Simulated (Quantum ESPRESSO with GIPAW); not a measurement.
# ¹⁹F shift of MgF₂, calculated and measured

Sellaite (MgF₂), space group P4₂/mnm, No. 136. Shieldings were computed by the GIPAW method with PBE in Quantum ESPRESSO, after atoms and cell had been relaxed. A straight line, fitted to 6 measured shifts of other solids with a scatter of 6.5 ppm, turns shielding into shift; the zero is CFCl₃. The spectrum is drawn from the tensors for spinning at 60 kHz in 11.7 T, with lines 2.0 ppm wide; couplings between nuclei are left out.

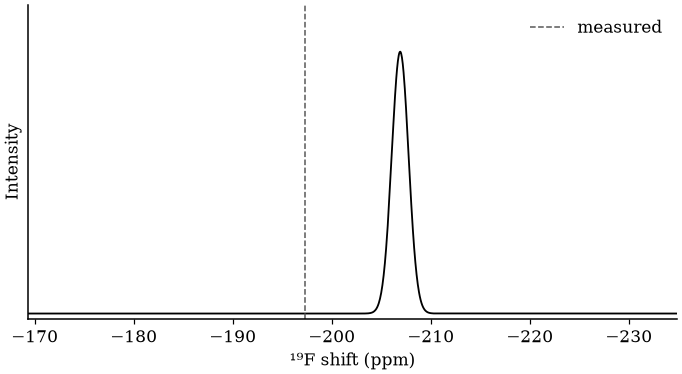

All F atoms are equivalent, each with three Mg at 2.02 to 2.02 Å.

Measured shift (dashed): −197.3 ppm, in “NMR parameters in alkali, alkaline earth and rare earth fluorides from first principle calculations” (2011, arXiv:1105.1645). The calculation misses it by 9.6 ppm.

Measured cost of this study's runs, whether or not they are used above (PBE, MgF2, 6 atoms, k-mesh 4×4×6, cutoff 65 Ry), all on 2 MPI ranks of Arm Neoverse V2, shared host:

| program | run | wall time |
| --- | --- | --- |
| Quantum ESPRESSO's pw.x | SCF | 8.8 s |
| Quantum ESPRESSO's gipaw.x | NMR shieldings | 3.2 min |

Each time is that of one step. Some steps read the files of earlier runs, which need not all be listed here.

[This study's Quantum ESPRESSO runs used a patched development version (8.0dev).]
